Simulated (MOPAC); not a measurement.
# PM6 run of OCS (carbonyl sulfide)

We compute a geometry optimisation of OCS (carbonyl sulfide). 

The results are computed with MOPAC 23.2.5.

13 further runs of the same task are left out: 13 set aside as unsound or not needed.

**Experimental background.**

From NIST CCCBDB, for the gas: dipole moment 0.71 D.

From NIST-JANAF tables, for the gas at 298.15 K: heat of formation -33.1 kcal/mol.

How close the calculation comes is told below.

### Step 1. The molecule

OCS: 3 atoms, total charge 0, spin state singlet. As SMILES, `O=C=S`. All atoms were displaced at random from a relaxed shape. The run starts from this shape.

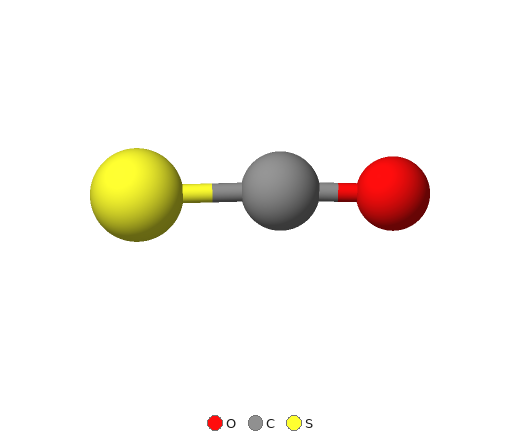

Viewed from a chosen angle; oxygen red, carbon grey, sulfur yellow.

### Step 2. A geometry optimisation at PM6

Input file job.mop:

```
GNORM=0.02 GRADIENTS CYCLES=300 PRECISE DISP PM6 AUX(PRECISION=6) THREADS=1
job COS
O=C=S
O 0.939751 1 0.672706 1 0.575418 1
C 0.066334 1 0.054445 1 0.067452 1
S -0.997521 1 -0.764217 1 -0.631694 1
```

The run is started by

```bash
$ mopac job.mop
```

job.out:

```text
MOPAC v23.2.5
PM6 CALCULATION RESULTS
[...]
 *  GNORM      - EXIT WHEN GRADIENT NORM DROPS BELOW 0.020
[...]
           Empirical Formula: C O S  =     3 atoms
      MOLECULAR POINT GROUP   :   C2v
[...]
 CYCLE:     1 TIME:   0.000 TIME LEFT:  2.00D  GRAD.:   105.265 HEAT: -24.19502
[...]
 CYCLE:     7 TIME:   0.008 TIME LEFT:  2.00D  GRAD.:     0.016 HEAT: -25.66974
[...]
     SCF FIELD WAS ACHIEVED
[...]
                              SUM =        -25.66974 KCAL/MOL = FINAL HEAT OF FORMATION
          TOTAL ENERGY            =       -588.05755 EV
          ELECTRONIC ENERGY       =      -1158.98245 EV
          CORE-CORE REPULSION     =        570.92489 EV
          COSMO AREA              =         82.30 SQUARE ANGSTROMS
          COSMO VOLUME            =         65.18 CUBIC ANGSTROMS
          GRADIENT NORM           =          0.01576          =       0.00910 PER ATOM
          IONIZATION POTENTIAL    =         10.391689 EV
          HOMO LUMO ENERGIES (EV) =        -10.392 -0.578
          NO. OF FILLED LEVELS    =          8
          MOLECULAR WEIGHT        =         60.0704         POINT GROUP:  C*v
[...]
                             CARTESIAN COORDINATES
   1    O        0.930668235     0.676701871     0.582917365
   2    C        0.101273927     0.059261070     0.063353891
   3    S       -1.012490661    -0.769987626    -0.634483419
           Empirical Formula: C O S  =     3 atoms
      MOLECULAR POINT GROUP   :   C*v
[...]
              NET ATOMIC CHARGES AND DIPOLE CONTRIBUTIONS
  ATOM NO.   TYPE          CHARGE      No. of ELECS.   s-Pop       p-Pop       d-Pop
    1          O          -0.243996        6.2440     1.83246     4.41154
    2          C           0.490697        3.5093     1.17249     2.33681
    3          S          -0.246700        6.2467     1.96333     4.13339     0.14998
 DIPOLE           X         Y         Z       TOTAL
 POINT-CHG.     0.348     0.259     0.218     0.485
 HYBRID        -0.709    -0.528    -0.444     0.989
 SUM           -0.361    -0.269    -0.226     0.504
[...]
 * JOB ENDED NORMALLY *
[...]
```

Wall time 0.06 s (1 thread of Arm Neoverse N1, shared host).

The path in brief:

| step | energy from the first frame kept (eV) | largest force (eV/Å) |
| --- | --- | --- |
| 0 | 0.0000 | 3.7037 |
| 1 | -0.0549 | 0.6611 |
| 2 | -0.0576 | 0.6306 |
| 3 | -0.0634 | 0.0816 |
| 4 | -0.0639 | 0.0335 |
| 5 | -0.0639 | 0.0047 |
| 6 | -0.0639 | 0.0004 |

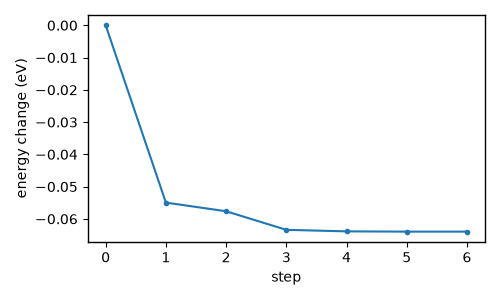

Energy along the run.

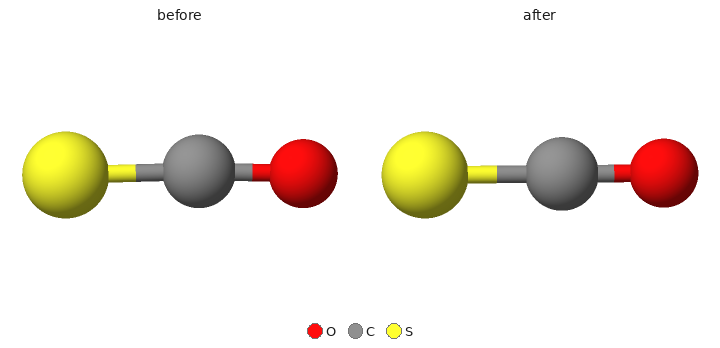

Before and after, at one scale.

After the run. Bond lengths: O1–C2 1.157 Å, C2–S3 1.554 Å. Angles: O1–C2–S3 180.0°.

### Step 3. Outcome

Level: PM6.

| quantity | value |
| --- | --- |
| total energy at the end | -21.61072 Eh |
| dipole moment | 0.50 D |
| HOMO energy | -10.39 eV |
| LUMO energy | -0.58 eV |
| HOMO–LUMO gap | 9.81 eV |
| heat of formation | -25.7 kcal/mol |

In words: At the final geometry: Bond lengths: O1–C2 1.157 Å, C2–S3 1.554 Å. Angles: O1–C2–S3 180.0°. The optimisation took 6 steps and changed the energy by -0.064 eV. Experiment gives 0.71 D for the dipole moment (NIST CCCBDB), so the computed value is 0.21 D (29 %) too low. The measured heat of formation at 298 K is -33.1 kcal/mol (NIST-JANAF tables); the method is off by +7.4 kcal/mol.
